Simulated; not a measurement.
**Zr16O5: single-point calculation (part 1 of 3)**

The run: single-point calculation of Zr16O5 (defect cell, 63 atoms in the cell). Method and program: DFT PBE, scalar-relativistic, plane waves, PAW, spin-polarised.

The structure derives from an entry of the Crystallography Open Database.

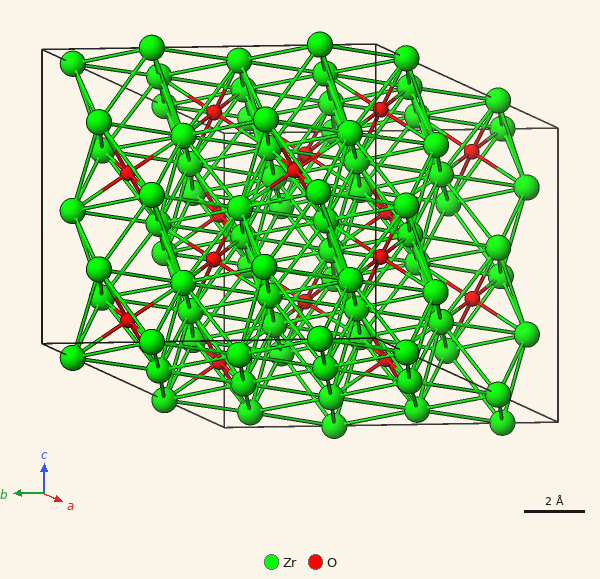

*The structure (ball-and-stick view of the cell of the calculation, seen at an oblique angle).*

## Key numbers

```csv
quantity,value
outcome,converged
electrons treated,666
free energy,−209380.9235 eV
Fermi energy,14.816 eV
gap on the k-point mesh,none (metallic)
net moment of the cell,0.00 μB
integrated absolute moment,0.00 μB
largest force (length of the vector),0.053 eV/Å
hardware,"8 threads of Arm Neoverse N1, 98 GiB of memory available, shared host"
wall time,12 min (CPU time 1.5 h)
peak memory,10 GiB
```

## Notes

Notes on the run: some starting moments were not kept. The k-point mesh is coarse for a cell of this size, so the results may not be converged.

## Input
```yaml
crystal:
  lattice:
    - [11.2344, 0.0, 0.0]
    - [-5.6172, 9.729276, 0.0]
    - [0.0, 0.0, 10.37]
  atoms:
    - { symbol: Zr, position: [0.1702483264, 0.0007541228, 0.0001321343] }
    - { symbol: Zr, position: [0.1711547035, 0.0015370629, 0.4998600161] }
    - { symbol: Zr, position: [0.166952919, 0.5003469037, 0.0005097012], spin: 0.2 }
    - { symbol: Zr, position: [0.1708445962, 0.5002484369, 0.5000527171] }
    - { symbol: Zr, position: [0.6708074461, -0.000315816, -0.0005172192] }
    - { symbol: Zr, position: [0.6694246858, -0.0014032781, 0.4987161988] }
    - { symbol: Zr, position: [0.6708751063, 0.4998666447, 6.61298e-05] }
    - { symbol: Zr, position: [0.6712941914, 0.4999615123, 0.4996537078] }
    - { symbol: Zr, position: [0.1675802399, 0.1669828733, 0.2484169813], spin: 0.2 }
    - { symbol: Zr, position: [0.1711562845, 0.1710547562, 0.749613154] }
    - { symbol: Zr, position: [0.1707750522, 0.6698479155, 0.249337455] }
    - { symbol: Zr, position: [0.1713803611, 0.669813782, 0.7493560285] }
    - { symbol: Zr, position: [0.670896997, 0.171016942, 0.2501227633] }
    - { symbol: Zr, position: [0.6690128884, 0.1702645144, 0.7509007511] }
    - { symbol: Zr, position: [0.6706047235, 0.6705731055, 0.2496379437] }
    - { symbol: Zr, position: [0.6708913748, 0.6706848558, 0.7498226345] }
    - { symbol: Zr, position: [-0.000865062, 0.1663123449, 0.0009192666], spin: 0.2 }
    - { symbol: Zr, position: [0.0003932467, 0.1716332391, 0.4996666679] }
    - { symbol: Zr, position: [0.0006132226, 0.6710721636, -3.22632e-05] }
    - { symbol: Zr, position: [0.0004407763, 0.6709563716, 0.4994198614] }
    - { symbol: Zr, position: [0.4999329531, 0.1715353334, -0.0003004113] }
    - { symbol: Zr, position: [0.5013535845, 0.1706547847, 0.4987307577] }
    - { symbol: Zr, position: [0.4990618055, 0.6687433585, 0.0004936449] }
    - { symbol: Zr, position: [0.4983437046, 0.6691744752, 0.5005201754] }
    - { symbol: Zr, position: [0.329392987, 0.0003286222, 0.2502211159] }
    - { symbol: Zr, position: [0.3297630298, -0.0009380999, 0.7510780133] }
    - { symbol: Zr, position: [0.332630964, 0.4999588685, 0.2490034971], spin: 0.2 }
    - { symbol: Zr, position: [0.3285822891, 0.499760023, 0.7495675615] }
    - { symbol: Zr, position: [0.8307237503, 0.0008872913, 0.2492423784] }
    - { symbol: Zr, position: [0.8307977868, 0.0015664362, 0.7494751524] }
    - { symbol: Zr, position: [0.8295091313, 0.4996543939, 0.2494944605] }
    - { symbol: Zr, position: [0.829567545, 0.499911689, 0.7498058487] }
    - { symbol: Zr, position: [0.3330532676, 0.3330324329, 0.0006203815], spin: 0.2 }
    - { symbol: Zr, position: [0.3286263875, 0.3288511862, 0.5001253076] }
    - { symbol: Zr, position: [0.3293263785, 0.8290871304, -0.0005701927] }
    - { symbol: Zr, position: [0.3299300686, 0.8311308638, 0.4986646257] }
    - { symbol: Zr, position: [0.8304119338, 0.3296485022, -1.93556e-05] }
    - { symbol: Zr, position: [0.8304219995, 0.3286550287, 0.5000263547] }
    - { symbol: Zr, position: [0.8289843127, 0.8291870282, -0.000132264] }
    - { symbol: Zr, position: [0.8292368596, 0.8292589102, 0.4994547813] }
    - { symbol: Zr, position: [-0.0007400204, 0.3329698313, 0.2484993927], spin: 0.2 }
    - { symbol: Zr, position: [0.0001606179, 0.3285966241, 0.7496060725] }
    - { symbol: Zr, position: [0.000546222, 0.8294194515, 0.2494563952] }
    - { symbol: Zr, position: [4.99302e-05, 0.8290862556, 0.7495781245] }
    - { symbol: Zr, position: [0.4993792437, 0.3301191609, 0.2496572352] }
    - { symbol: Zr, position: [0.4987772368, 0.3294667477, 0.7495271185] }
    - { symbol: Zr, position: [0.5004187338, 0.8286178168, 0.2503297436] }
    - { symbol: Zr, position: [0.5017181729, 0.8306612159, 0.7512779288] }
    - { symbol: O, position: [0.1665946423, 0.3332821929, 0.6247198187] }
    - { symbol: O, position: [0.167394784, 0.8337153596, 0.1246859206] }
    - { symbol: O, position: [0.1674149341, 0.8338379176, 0.6247213768] }
    - { symbol: O, position: [0.666529464, 0.3331430558, 0.1250145457] }
    - { symbol: O, position: [0.666669376, 0.3331133605, 0.6248999246] }
    - { symbol: O, position: [0.6665186623, 0.8333149483, 0.124784991] }
    - { symbol: O, position: [0.6667519069, 0.8334756262, 0.6248915173] }
    - { symbol: O, position: [0.3343338181, 0.1676986152, 0.3747964188] }
    - { symbol: O, position: [0.3325439219, 0.1659401259, 0.8749604143] }
    - { symbol: O, position: [0.3327667509, 0.6669369438, 0.3748394434] }
    - { symbol: O, position: [0.3344534514, 0.6667182707, 0.8750227445] }
    - { symbol: O, position: [0.8332175799, 0.1655143834, 0.3745916744] }
    - { symbol: O, position: [0.8331599713, 0.1673336735, 0.8747444389] }
    - { symbol: O, position: [0.8334831709, 0.6666769287, 0.3742416269] }
    - { symbol: O, position: [0.8335389004, 0.6665811584, 0.8751126184] }
magnetization:
  spin_polarized: true
basis:
  ecutwfc: 420
  fft_grid_basis: typed
kpoints:
  mp_grid: { grid: [3, 3, 1] }
hamiltonian:
  xc: pbe
  pseudopotentials: { kind: paw }
scf:
  occupations: { method: gaussian, width: 0.05 }
output:
  forces: true
  stress: false
  eigenvalues: true
  bader: true
  write_density: true
  volumetric_format: npy
  populations: true
```

Run as:
```bash
dft run input.yaml --threads 8 --pin off --max-ram 16384MiB --backend cpu --events-out ev --progress --plain --runs-dir out
```

## Output
```
Engine: dft, aarch64-unknown-linux-gnu
Pseudopotentials: kind: paw
Pseudopotential: Zr, paw, valence charge 12, recommended cutoff 420 eV (normal), Zr.paw
Pseudopotential: O, paw, valence charge 6, recommended cutoff 420 eV (normal), O.paw
Functional definition: PBE
  parameter kappa = 0.804
  parameter beta = 0.06672455060314922
  exchange = pbe_x(kappa = kappa, mu = beta*pi^2/3)
  correlation = pbe_c(beta = beta)
Crystal: 63 atoms, lattice volume = 1133.468 Å³
Basis set: ecut = 420 eV, 22217 PW (Γ), exchange–correlation on 160×160×144 points (8 copies of the dense FFT grid, shifted against one another)
Bands: 401, of which v1, the nominal top of the filled ones, is band 333 counted from 1 (332 counted from 0)
Symmetry: 1 space group operations
Space group: P1 (ITA 1), of the structure as read, at distance tolerance 1.0e-4 Å
Magnetic group: BNS 1.1 (UNI 1), of the structure as read, at distance tolerance 1.0e-4 Å
k-points: 5 of 9 (time reversal used)
Non-local potential: Zr, projectors of the file, l = 0: 3, l = 1: 2, l = 2: 2, l = 3: 2
Non-local potential: O, projectors of the file, l = 0: 2, l = 1: 2, l = 2: 1
PAW form: soft (Blöchl's): semilocal exchange-correlation on the pseudo side does not see the compensation charge
PAW one-centre angular grid: Zr, 590 points (default); XC on 64 Gauss nodes
PAW one-centre angular grid: O, 110 points (default); XC on 64 Gauss nodes
Initial density: superposition of atomic densities (chi_scale 0.1, normalization cell, long waves kept (reshape's long-wave potential 0.53 eV rms))
Starting moments: Σ|m| = 1.2 μB on 6 of 63 sites
Initial wavefunctions: pseudopotential atomic-orbital guess
Functional: x = pbe(κ = 0.804, μ = 0.2195149727645171), c = pbe(β = 0.06672455060314922)
SCF iter   1: F=—  HF=-209449.451669 eV  |F-HF|=—  |Δ(HF+E_count)|=         —  Δρ=7.47e-2 (↑7.43e-2 ↓7.47e-2)  dr2=5.23e2  dr2_m=2.41e-2  M=0.182 μB ∫|m|=0.300 μB  β_m=0.30  ethr=3.10e-3  ⟨swp⟩=6.6  Hψ=15851  notcnv=0  defer=80
Mixer restart at iter 1: flushing history
preconditioner: auto → Kerker (q_TF=auto, 2.497 Å⁻¹)  [metal: Δε(μ)=0.006 eV  Ē_g=5.267 eV  σ=0.050 eV  W_gap=0.06  n_scr=302 (ndim 8)  ℏωp=18.5 eV  f_vac=0.000  D(μ)=55.42/eV (n_scr^D=524)]
spin=Collinear: Kerker preconditioning applied to the charge; magnetization (m = ρ↑ − ρ↓) channel mixes plain (no charge-response kernel on spin).
SCF iter   2: F=—  HF=-209399.803282 eV  |F-HF|=—  |Δ(HF+E_count)|=    4.96e1  Δρ=2.46e-2 (↑2.38e-2 ↓2.46e-2)  dr2=1.68e2  dr2_m=1.21e-2  M=0.141 μB ∫|m|=0.290 μB  β_m=0.37  ethr=3.10e-3  ⟨swp⟩=3.2  Hψ=7547  notcnv=0  defer=549
SCF iter   3: F=—  HF=-209387.652117 eV  |F-HF|=—  |Δ(HF+E_count)|=    1.22e1  Δρ=1.32e-2 (↑1.29e-2 ↓1.32e-2)  dr2=5.01e1  dr2_m=3.53e-3  M=0.152 μB ∫|m|=0.234 μB  β_m=0.57  ethr=3.10e-3  ⟨swp⟩=2.0  Hψ=6109  notcnv=0  defer=571
SCF iter   4: F=—  HF=-209380.450428 eV  |F-HF|=—  |Δ(HF+E_count)|=    7.20e0  Δρ=5.40e-3 (↑5.40e-3 ↓5.35e-3)  dr2=4.40e0  dr2_m=5.35e-5  M=0.061 μB ∫|m|=0.092 μB  β_m=0.78  ethr=3.10e-3  ⟨swp⟩=2.0  Hψ=5962  notcnv=0  defer=580
SCF iter   5: F=—  HF=-209381.095530 eV  |F-HF|=—  |Δ(HF+E_count)|=   6.45e-1  Δρ=3.08e-3 (↑3.08e-3 ↓3.08e-3)  dr2=9.33e-1  dr2_m=2.04e-5  M=0.013 μB ∫|m|=0.040 μB  β_m=0.76  ethr=6.60e-4  ⟨swp⟩=3.2  Hψ=5916  notcnv=0  defer=564
SCF iter   6: F=—  HF=-209380.924443 eV  |F-HF|=—  |Δ(HF+E_count)|=   1.71e-1  Δρ=1.51e-3 (↑1.51e-3 ↓1.51e-3)  dr2=3.36e-1  dr2_m=2.07e-6  M=-0.004 μB ∫|m|=0.013 μB  β_m=0.70  ethr=1.40e-4  ⟨swp⟩=2.0  Hψ=5536  notcnv=0  defer=564
SCF iter   7: F=—  HF=-209380.919156 eV  |F-HF|=—  |Δ(HF+E_count)|=   5.29e-3  Δρ=4.34e-4 (↑4.34e-4 ↓4.23e-4)  dr2=2.35e-2  dr2_m=2.59e-6  M=-0.005 μB ∫|m|=0.007 μB  β_m=0.81  ethr=5.05e-5  ⟨swp⟩=2.0  Hψ=5393  notcnv=0  defer=564
SCF iter   8: F=—  HF=-209380.923485 eV  |F-HF|=—  |Δ(HF+E_count)|=   4.33e-3  Δρ=1.25e-4 (↑1.25e-4 ↓1.24e-4)  dr2=8.55e-4  dr2_m=2.22e-7  M=-0.002 μB ∫|m|=0.003 μB  β_m=0.87  ethr=3.53e-6  ⟨swp⟩=2.4  Hψ=5916  notcnv=0  defer=558
SCF iter   9: F=—  HF=-209380.923438 eV  |F-HF|=—  |Δ(HF+E_count)|=   4.68e-5  Δρ=3.54e-5 (↑3.54e-5 ↓3.54e-5)  dr2=8.03e-5  dr2_m=8.77e-9  M=-0.001 μB ∫|m|=0.001 μB  β_m=0.89  ethr=1.28e-7  ⟨swp⟩=2.0  Hψ=5432  notcnv=0  defer=558
SCF iter  10: F=—  HF=-209380.923452 eV  |F-HF|=—  |Δ(HF+E_count)|=   1.43e-5  Δρ=1.15e-5 (↑1.15e-5 ↓1.15e-5)  dr2=7.46e-6  dr2_m=1.38e-9  M=-0.001 μB ∫|m|=0.001 μB  β_m=0.92  ethr=1.21e-8  ⟨swp⟩=2.0  Hψ=5441  notcnv=0  defer=558
SCF iter  11: F=—  HF=-209380.923452 eV  |F-HF|=—  |Δ(HF+E_count)|=   1.59e-7  Δρ=8.49e-6 (↑8.49e-6 ↓8.49e-6)  dr2=2.78e-6  dr2_m=3.01e-10  M=-0.000 μB ∫|m|=0.000 μB  β_m=0.78  ethr=1.12e-9  ⟨swp⟩=2.0  Hψ=5714  notcnv=0  defer=558
SCF iter  12: F=—  HF=-209380.923452 eV  |F-HF|=—  |Δ(HF+E_count)|=   5.20e-7  Δρ=1.93e-6 (↑1.93e-6 ↓1.92e-6)  dr2=2.31e-7  dr2_m=1.45e-10  M=-0.000 μB ∫|m|=0.000 μB  β_m=0.79  ethr=4.18e-10  ⟨swp⟩=2.0  Hψ=5416  notcnv=0  defer=558
SCF iter  13: F=—  HF=-209380.923452 eV  |F-HF|=—  |Δ(HF+E_count)|=   2.28e-8  Δρ=7.25e-7 (↑7.25e-7 ↓7.10e-7)  dr2=3.06e-8  dr2_m=4.91e-11  M=-0.000 μB ∫|m|=0.000 μB  β_m=0.77  ethr=3.47e-11  ⟨swp⟩=2.0  Hψ=5432  notcnv=0  defer=558
SCF iter  14: F=-209380.923452 eV  HF=-209380.923452 eV  |F-HF|=6.64e-9  |Δ(HF+E_count)|=   2.33e-9  Δρ=2.76e-7 (↑2.56e-7 ↓2.76e-7)  dr2=8.06e-9  dr2_m=2.25e-11  M=-0.000 μB ∫|m|=0.000 μB  ethr=4.60e-12  ⟨swp⟩=12.7  Hψ=19203  notcnv=0
SCF 1 converged in 14 iterations: F = -209380.923452 eV  dr2 = 8.06e-9
  greatest PAW one-centre occupation: 0.996 electrons in one spin orbital (limit 2), on the Zr atom at site 26 (counted from 0), in its partial waves of l = 0
```

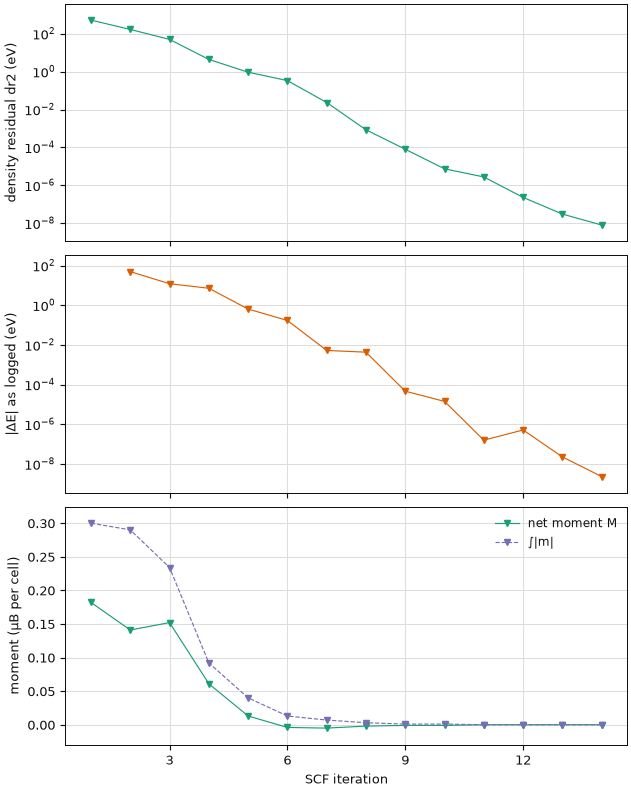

*Convergence of the self-consistent field: density residual dr2, size of the energy change and magnetic moment against the SCF iteration.*

The residual falls at every step. The net moment goes from 0.2 to 0.0 μB per cell, and ∫|m| falls to zero.

```
WARN: the starting moments were not kept: the SCF closed with an absolute magnetisation of 1.6e-4 μB, where they sum to 1.2 μB in size (6 sites). That is at most 0.1 of that sum. Measured as dr2_m measures the in/out step, that magnetisation stands 1.1e-10 eV from none, at or under the dr2_threshold of 1.0e-7 eV: it is no larger than a step whose dr2_m would equal this threshold. The system may hold no moment; this SCF shows only that its start led to no more than that. To try another start: raise the starting moments (crystal.atoms[].spin, magnetization.per_species, magnetization.initial_magnetization, or on a non-collinear deck that types none of these the spinor_matrix: blocks that start its atoms; where the total moment is fixed, keep their sum and leave initial_magnetization as it is; typed ones take the place of any that the run laid by itself, positive ones on a crystal's lanthanoids without a Hubbard term where scf.initial_density.shell_occupations: [] is typed) or, if the notice of its spin-set hold's release reads "site moments contracting" or "site moments show no strong build", lengthen the hold (scf.mixing.spin_hold: { on: { confirm: 4 } }). Each may lead to a state that holds a moment. A second SCF, from the converged charge density, with the starting moments and any scf.initial_density.shell_occupations laid on it anew, would have followed, and was not run: the deck does not ask for one (magnetization.retry_lost_moments is false, the default). To let it run, set magnetization.retry_lost_moments: true and run the deck again, where that key's refused combinations let it; where memory then withholds it, that run's warning says so.
SCF converged after 14 iterations
Magnetization: -0.0001 μB (332.9999 up, 333.0001 down)
Absolute magnetization: 0.0002 μB (∫|ρ↑−ρ↓|, with the PAW one-centre terms)
Spin contamination: 0.0000 ħ² per cell (⟨S²⟩ above its minimum at these occupations)
Per-site moments (μB) at R_I (Å): [(-1.0734164744444666e-6, 0.9287704759251331), (-4.2204793789273136e-7, 0.9320322451948895), (-2.2289400996623317e-6, 0.9416139607662988), (-1.4276525574368874e-6, 0.9311355806677967), (-9.54055760766715e-7, 0.931012152163515), (-2.7941547411005514e-7, 0.931407348162238), (-5.685636446658937e-7, 0.9313821570339986), (-5.65776412907183e-7, 0.9320784503621257), (-2.2675522833944e-6, 0.941737942279081), (-1.385002097163756e-6, 0.9301304876318406), (-1.112448458001713e-6, 0.9284763207295029), (-3.697063824744778e-7, 0.9333339330527539), (-9.594302855933774e-7, 0.9308628809281244), (-1.9787585019053713e-7, 0.9318522162015695), (-5.729471171664661e-7, 0.9315522278702082), (-5.202953641058566e-7, 0.9325002048663243), (-2.2860392576827558e-6, 0.9415817543522276), (-1.3592236329813974e-6, 0.9292837998996536), (-4.980292424362e-7, 0.9314157921192068), (-5.00486749309436e-7, 0.9329548630249068), (-9.143325037016133e-7, 0.9306349057277649), (-2.0523561289463498e-7, 0.9317879604778805), (-1.1304753477338692e-6, 0.9289235438968191), (-3.675063463628291e-7, 0.9327129548270235), (-9.489470993214003e-7, 0.9318401577301832), (-2.8256188722863195e-7, 0.931871782836546), (-1.946225885069538e-6, 0.9423570312860502), (-1.3482597597602594e-6, 0.9299395553738421), (-1.0490437238760683e-6, 0.927825843487), (-4.173041399248046e-7, 0.9321896780867991), (-5.625150709076702e-7, 0.9309179994333816), (-6.434456919865833e-7, 0.9323752970227855), (-1.9067593273138088e-6, 0.9416532459922254), (-1.2947275812259228e-6, 0.9293683797115803), (-9.036016077934039e-7, 0.9310038701083633), (-3.038019323720818e-7, 0.9314322983700148), (-1.0019746366436322e-6, 0.9287259142603196), (-4.0171897536811296e-7, 0.9324350418538526), (-5.283428255974816e-7, 0.9312094261665094), (-6.300849452304189e-7, 0.9326105061758722), (-2.238707517746982e-6, 0.9423878117984835), (-1.2972173642692745e-6, 0.9295131584095184), (-5.189921850649594e-7, 0.9315107123575056), (-4.830412592964292e-7, 0.9326368248836691), (-1.1597072441670333e-6, 0.9286479600837948), (-3.232692648597283e-7, 0.933722146747126), (-9.78731549565703e-7, 0.9298499928228845), (-2.0221160609264702e-7, 0.9313406917166136), (-3.5233830775025154e-7, 0.9292837998996536), (6.227612048546766e-8, 0.9310038701083633), (2.1068390275808435e-8, 0.9314322983700148), (9.00832861682378e-8, 0.9306349057277649), (4.125538040147595e-8, 0.9317879604778805), (8.568618336993287e-8, 0.9298499928228845), (3.379191054629768e-8, 0.9313406917166136), (7.032582828647453e-8, 0.9286479600837948), (7.197350666771119e-8, 0.9287704759251331), (8.183370878754096e-8, 0.9284763207295029), (6.717834567017337e-8, 0.9289235438968191), (8.40830339305067e-8, 0.927825843487), (7.510761706789125e-8, 0.9287259142603196), (7.225071455315795e-8, 0.9315522278702082), (7.085965632482042e-8, 0.9318983956194656)]
Free energy (F): -209380.923452 eV
Harris-Foulkes:  -209380.923452 eV  (|F-HF|=6.64e-9)
Internal energy: -209380.852881 eV  (E = F + TS)
E sigma→0 (E₀):  -209380.888166 eV
Entropy (-TS):   -0.070571 eV (-1.120 meV/atom)
Fermi energy:    14.816259 eV
--- Per-component energies (eV) ---
  E_band       = -3940.568426
  E_kinetic    = 18680.773956
  E_local      = -34633.929078  (includes V_loc(G=0)·N_el)
  E_nonlocal   = 4547.014247
  E_hartree    = 11237.213879
  E_xc         = -8896.641413
  E_vxc        = -10619.305501  (∫ρ·V_xc dr)
  E_paw        = -144161.399970  (= ΣΔE_a)
  E_vpaw       = -4389.584421  (= ΣTr[D̂ρ^β])
  E_aug_tail   = 0.037742  (compensation charges beyond the density's cutoff)
  E_ewald      = -56153.922244
  E_smearing   = -0.070571  (= −TS)
  E_closure    = -0.000000  (closes the sum)
  Σ components = -209380.923452   (vs F -209380.923452, Δ=0.00e0)
```
